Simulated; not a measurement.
# BeTe (F-43m): thermal expansion under pressure, part 4 of 4

How does compression alter the response of BeTe to heat?

DFT RPBE, scalar-relativistic, plane waves, PAW.

So far, principal linear expansion coefficients at 298 K (× 1e-6/K): step 8 (the quasi-harmonic study, pressure 2 GPa) 7.67. Also isothermal bulk modulus at 298 K (GPa): step 8 58.1.

The database entry behind the starting cell differs from later determinations by our own check (an axis about 1.5 % short against later determinations), so it need not match the best structure at ambient conditions.

### Step 10. Phonons on strained cells, pressure 10 GPa

Thermal expansion follows from how the free energy of the vibrations (and of the electrons in a metal) changes with strain, so the program makes strained cells, their phonons and a fit in one run.

input.yaml reads:

```yaml
crystal:
  lattice:
    - [0.0, 2.7255368387, 2.7255368387]
    - [2.7255368387, 0.0, 2.7255368387]
    - [2.7255368387, 2.7255368387, 0.0]
  atoms:
    - { symbol: Be, position: [0.0, 0.0, 0.0] }
    - { symbol: Te, position: [0.25, 0.25, 0.25] }
kpoints:
  mp_grid: { grid: [8, 8, 8] }
hamiltonian:
  xc: rpbe
scf:
  occupations: { method: fixed }
output:
  eigenvalues: true
phonons:
  method: dfpt
  qmesh: [4, 4, 4]
  temperatures: { t_max: 800.0, t_step: 50 }
  thermal_expansion: { pressure: 10.0 }
```

On the command line:

```console
dft run input.yaml --threads 4 --pin off --max-ram 8192MiB --backend cpu --events-out ev --progress --plain --runs-dir out
```

Numbers of over 12 decimals in the logs are rounded to 6 here.

The log of the run:

```text
[...]
Crystal: 2 atoms, lattice volume = 40.494 Å³
Basis set: ecut = 487.2 eV, 965 PW (Γ), exchange–correlation on 60×60×60 points (8 copies of the dense FFT grid, shifted against one another)
Bands: 13, of which v1, the nominal top of the filled ones, is band 9 counted from 1 (8 counted from 0)
Symmetry: 24 space group operations
[...]
k-points: 29 of 512 (time reversal used)
[...]
SCF iter   1: F=—  HF=-7083.076065 eV  |F-HF|=—  |Δ(HF+E_count)|=         —  Δρ=1.67e-3  dr2=6.51e-4  ethr=1.77e-3  ⟨swp⟩=4.9  Hψ=2034  notcnv=0  defer=44
[...]
SCF iter   8: F=-7083.076120 eV  HF=-7083.076120 eV  |F-HF|=2.73e-12  |Δ(HF+E_count)|=  6.55e-11  Δρ=3.84e-8  dr2=7.96e-13  ethr=1.00e-12  ⟨swp⟩=8.6  Hψ=2079  notcnv=0
SCF 1 converged in 8 iterations: F = -7083.076120 eV  dr2 = 7.96e-13
[...]
relax step   1: F+E_penalty+E_count = -7083.07612018 eV  Δ(F+E_penalty+E_count) = +0.000e0 eV  max|allowed force component| = 1.156e-16 eV/Å  Δτ_max = 0.0000 Å  (8 SCF iters, accepted)
SCF converged after 8 iterations
Free energy (F): -7083.076120 eV
[...]
Internal energy: -7083.076120 eV  (E = F + TS)
E sigma→0 (E₀):  -7083.076120 eV
Fermi energy:    8.891571 eV
[...]
--- Stress (GPa, compression-positive) ---
        9.986379      -0.000000       0.000000
       -0.000000       9.986379       0.000000
       -0.000000       0.000000       9.986379
  P = ⅓ Tr σ = 9.9864 GPa (99.864 kbar)
--- Band table (eV; the first three rows and the last of 29) ---
  k-point 0: bands = [... 5 lower, -4.0795, 8.8916, 8.8916, 8.8916, 12.4482, 12.4482, 12.4482, 13.5580]
  k-point 1: bands = [... 5 lower, -3.9100, 7.4516, 8.6108, 8.6108, 12.6201, 12.8455, 12.8455, 14.7077]
  k-point 2: bands = [... 5 lower, -3.4365, 5.2348, 8.1040, 8.1040, 12.4857, 13.4252, 13.4252, 16.4986]
  k-point 28: bands = [... 5 lower, -1.8305, 3.8532, 4.6709, 5.2107, 14.3124, 14.4406, 14.7232, 15.4944]
── thermal expansion: 3 new cells, 3 in all ──
thermal expansion: relaxation of cell 2
thermal expansion: relaxation of cell 3
── thermal expansion: 2 new cells, 5 in all ──
thermal expansion: relaxation of cell 4
thermal expansion: lower-state search of cell 4
thermal expansion: phonons of cell 4
thermal expansion: relaxation of cell 5
thermal expansion: phonons of cell 5
── thermal expansion: 5 new cells, 10 in all ──
thermal expansion: relaxation of cell 6
thermal expansion: relaxation of cell 7
thermal expansion: relaxation of cell 8
thermal expansion: relaxation of cell 9
thermal expansion: relaxation of cell 10
thermal expansion: phonons of cell 6
thermal expansion: phonons of cell 7
--- Relaxed structure (1 steps of the walk, 1 accepted, 0 SCFs on fresh bases) ---
  F+E_penalty+E_count = -7083.07612018 eV   max|allowed force component| = 1.156e-16 eV/Å
  atoms:
    - { symbol: Be, position: [0.0, 0.0, 0.0] }
    - { symbol: Te, position: [0.250000, 0.250000, 0.250000] }
--- Thermal expansion: 10 cells in 3 rounds, 10 GPa ---
  no lower state was reached at cell 4
  without vibrations: a 3.85430, b 3.85430, c 3.85430 Å, V 40.4875 Å³, B 89.85 GPa
  at 0 K: a 3.86237, b 3.86237, c 3.86237 Å, V 40.7423 Å³, B 88.76 GPa
  zero-point expansion: a +0.209, b +0.209, c +0.209, V +0.629 %
[...]
0.00    3.86237    3.86237    3.86237    40.7423 |    0.00    0.00    0.00    0.00 |    5.79 |     0.000     0.000 |    88.76    88.76
   100.00    3.86249    3.86249    3.86249    40.7461 |    0.93    0.93    0.93    2.79 |    8.24 |    20.764    20.762 |    88.64    88.65
   200.00    3.86321    3.86321    3.86321    40.7690 |    2.86    2.86    2.86    8.57 |   10.93 |    32.060    32.029 |    88.26    88.34
   298.15    3.86459    3.86459    3.86459    40.8128 |    4.31    4.31    4.31   12.92 |       - |    39.366    39.259 |    87.70    87.94
   350.00    3.86551    3.86551    3.86551    40.8417 |    4.80    4.80    4.80   14.39 |   13.69 |    41.766    41.611 |    87.38    87.71
   450.00    3.86749    3.86749    3.86749    40.9047 |    5.42    5.42    5.42   16.26 |   14.84 |    44.740    44.485 |    86.74    87.24
   550.00    3.86967    3.86967    3.86967    40.9738 |    5.81    5.81    5.81   17.42 |   15.67 |    46.486    46.131 |    86.09    86.75
   650.00    3.87197    3.87197    3.87197    41.0469 |    6.07    6.07    6.07   18.20 |   16.31 |    47.597    47.143 |    85.42    86.25
   750.00    3.87436    3.87436    3.87436    41.1229 |    6.26    6.26    6.26   18.77 |   16.82 |    48.357    47.803 |    84.75    85.74
   800.00    3.87558    3.87558    3.87558    41.1618 |    6.34    6.34    6.34   19.01 |   17.04 |    48.653    48.049 |    84.42    85.48
[...]
vibrations' free energy: its fit passes through its cells
  the electrons' free energy at temperature is not in it: every band gap is over 0.83 eV
  free energies summed between the sampled wave vectors
[...]
band gaps on the cells' k-points are 1.720 to 1.909 eV
```

Elapsed: 7.8 min, on 4 threads of Arm Neoverse V1, shared host; peak memory 1.2 GiB; 30 min of CPU time.

This step gave:

| Property | Result |
| --- | --- |
| volume expansion coefficient at 298 K | 12.92 1e-6/K |
| C_P at 298 K | 19.68 J/mol-atom/K |
| entropy at 298 K | 24.85 J/mol-atom/K |
| isothermal bulk modulus at 298 K | 87.70 GPa |
| Grüneisen parameter at 298 K | 0.7092 |
| volume at 298 K | 20.41 Å³/atom |
| principal linear expansion coefficients at 298 K | 4.305, 4.305, 4.305 1e-6/K |

Strained cells of the study; zero-point energy where phonons were solved; the pressures are stresses at a fixed cutoff and can carry an offset from the finite basis. Expansion cells, by row:

```tsv
cell	|a| (Å)	|b| (Å)	|c| (Å)	V (Å³/atom)	E - E_lowest (meV/atom)	pressure, compression positive (GPa)	gap (eV)	zero-point energy (meV/atom)
1	3.854	3.854	3.854	20.25	37.18	9.979	1.811	-
2	3.885	3.885	3.885	20.74	9.851	7.921	1.88	-
3	3.824	3.824	3.824	19.77	70.27	12.22	1.738	-
4	3.854	3.854	3.854	20.25	37.17	9.979	1.811	59.83
5	3.874	3.874	3.874	20.55	19.41	8.67	1.854	58.77
6	3.864	3.864	3.864	20.4	27.93	9.31	1.833	59.29
7	3.884	3.884	3.884	20.71	11.14	8.024	1.877	58.23
8	3.816	3.816	3.816	19.65	79.54	12.81	1.72	-
9	3.835	3.835	3.835	19.95	57.2	11.36	1.766	-
10	3.898	3.898	3.898	20.95	0	7.105	1.909	-
```

Quasi-harmonic; a, b, c are the run's own cell vectors. Expansion, by row:

```tsv
T (K)	a (Å)	b (Å)	c (Å)	alpha (deg)	beta (deg)	gamma (deg)	cell volume (Å³/cell)	alpha_a (1e-6/K)	alpha_b (1e-6/K)	alpha_c (1e-6/K)	alpha_V (1e-6/K)	C_P (J/mol-atom/K)	C_V (J/mol-atom/K)	S (J/mol-atom/K)	B_T (GPa)	B_S (GPa)	Grueneisen	extrapolation	fit error (1e-6/K)
0	3.862	3.862	3.862	60	60	60	40.74	0	0	0	0	0	0	0	88.76	88.76	-	0	0
50	3.862	3.862	3.862	60	60	60	40.74	0.24	0.24	0.24	0.71	5.919	5.919	3.005	88.74	88.74	0.13	0	0
100	3.862	3.862	3.862	60	60	60	40.75	0.93	0.93	0.93	2.79	10.38	10.38	8.71	88.64	88.65	0.292	0	0
150	3.863	3.863	3.863	60	60	60	40.75	1.85	1.85	1.85	5.56	13.34	13.34	13.48	88.48	88.52	0.453	0	0
200	3.863	3.863	3.863	60	60	60	40.77	2.86	2.86	2.86	8.57	16.03	16.01	17.7	88.26	88.34	0.58	0	0.01
250	3.864	3.864	3.864	60	60	60	40.79	3.69	3.69	3.69	11.08	18.16	18.12	21.52	87.99	88.15	0.661	0	0.01
298.1	3.865	3.865	3.865	60	60	60	40.81	4.31	4.31	4.31	12.92	19.68	19.63	24.85	87.7	87.94	0.709	0	0.01
300	3.865	3.865	3.865	60	60	60	40.81	4.33	4.33	4.33	12.98	19.73	19.68	24.98	87.69	87.93	0.711	0	0.01
350	3.866	3.866	3.866	60	60	60	40.84	4.8	4.8	4.8	14.39	20.88	20.8	28.11	87.38	87.71	0.743	0	0.01
400	3.866	3.866	3.866	60	60	60	40.87	5.15	5.15	5.15	15.45	21.73	21.63	30.95	87.06	87.48	0.765	0	0.01
450	3.867	3.867	3.867	60	60	60	40.9	5.42	5.42	5.42	16.26	22.37	22.24	33.55	86.74	87.24	0.781	0	0.01
500	3.869	3.869	3.869	60	60	60	40.94	5.63	5.63	5.63	16.9	22.86	22.71	35.94	86.41	86.99	0.793	0	0.01
550	3.87	3.87	3.87	60	60	60	40.97	5.81	5.81	5.81	17.42	23.24	23.07	38.13	86.09	86.75	0.802	0	0.01
600	3.871	3.871	3.871	60	60	60	41.01	5.95	5.95	5.95	17.84	23.55	23.35	40.17	85.75	86.5	0.809	0	0.01
650	3.872	3.872	3.872	60	60	60	41.05	6.07	6.07	6.07	18.2	23.8	23.57	42.07	85.42	86.25	0.815	0	0.01
700	3.873	3.873	3.873	60	60	60	41.08	6.17	6.17	6.17	18.5	24	23.75	43.84	85.09	85.99	0.82	0	0.02
750	3.874	3.874	3.874	60	60	60	41.12	6.26	6.26	6.26	18.77	24.18	23.9	45.5	84.75	85.74	0.824	0	0.02
800	3.876	3.876	3.876	60	60	60	41.16	6.34	6.34	6.34	19.01	24.33	24.02	47.06	84.42	85.48	0.828	0	0.03
```

Table of expansion coefficient by temperature; values in 1e-6/K:

```tsv
temperature (K)	volume	principal 1
0	0	0
50	0.71	0.24
100	2.79	0.93
150	5.56	1.85
200	8.57	2.86
250	11.1	3.69
298	12.9	4.31
300	13.0	4.33
350	14.4	4.8
400	15.4	5.15
450	16.3	5.42
500	16.9	5.63
550	17.4	5.81
600	17.8	5.95
650	18.2	6.07
700	18.5	6.17
750	18.8	6.26
800	19.0	6.34
```

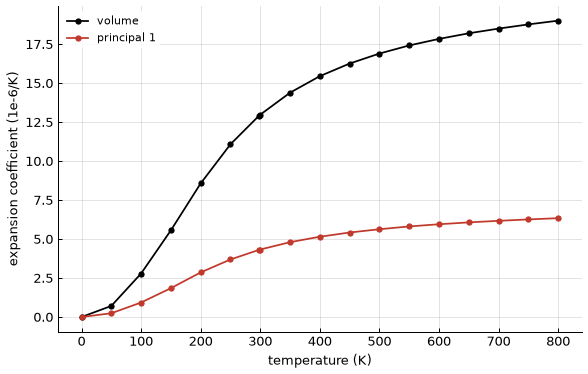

Expansion coefficient against temperature.

Changing the pressure (2 → 10 GPa) takes the volume expansion at 298 K from 23.0 to 12.9 × 10⁻⁶/K and B_T from 58.1 to 87.7 GPa.

### Step 11. Results

| Item | Value |
| --- | --- |
| settings of these figures | RPBE, 487.2 eV, k 8×8×8, q 4×4×4, 2 GPa |
| volume expansion coefficient at 298 K | 23.02 1e-6/K |
| C_P at 298 K | 20.85 J/mol-atom/K |
| entropy at 298 K | 26.64 J/mol-atom/K |
| isothermal bulk modulus at 298 K | 58.13 GPa |
| Grüneisen parameter at 298 K | 0.8864 |
| volume at 298 K | 22.80 Å³/atom |
| principal linear expansion coefficients at 298 K | 7.672, 7.672, 7.672 1e-6/K |

In words: Near room temperature and at 2 GPa BeTe expands by 23.0 × 10⁻⁶/K in volume by RPBE, with C_P = 20.8 J/(mol K) per mole of atoms and B_T = 58.1 GPa. C_P at room temperature is 84 % of the classical 3R an atom, so the stiffest modes are still partly frozen out. Going from 2 to 10 GPa changes the volume expansion at 298 K from 23.0 to 12.9 × 10⁻⁶/K; since α = γC_V/(B V), it follows the bulk modulus (58.1 → 87.7 GPa) and the Grüneisen parameter (0.89 → 0.71). The interpolation has no quadrupole term, so branches near the zone centre are less sure, since this crystal has sites that are not centres of inversion. The PAW files were made for PBE and are used here under another functional, for which the program regenerates the frozen cores.

[Logs are printed without paths, hosts, clocks, repeated set-up lines and the standing remarks that a program may print on its own settings, such as how far it seeks lower states.]

[Hosts, paths, dates, database ids (printed as entryN), source tags and the programs' standing remarks are cut or masked in the printed files.]

[A step with changed settings may run another functional than the one named; its input shows which.]
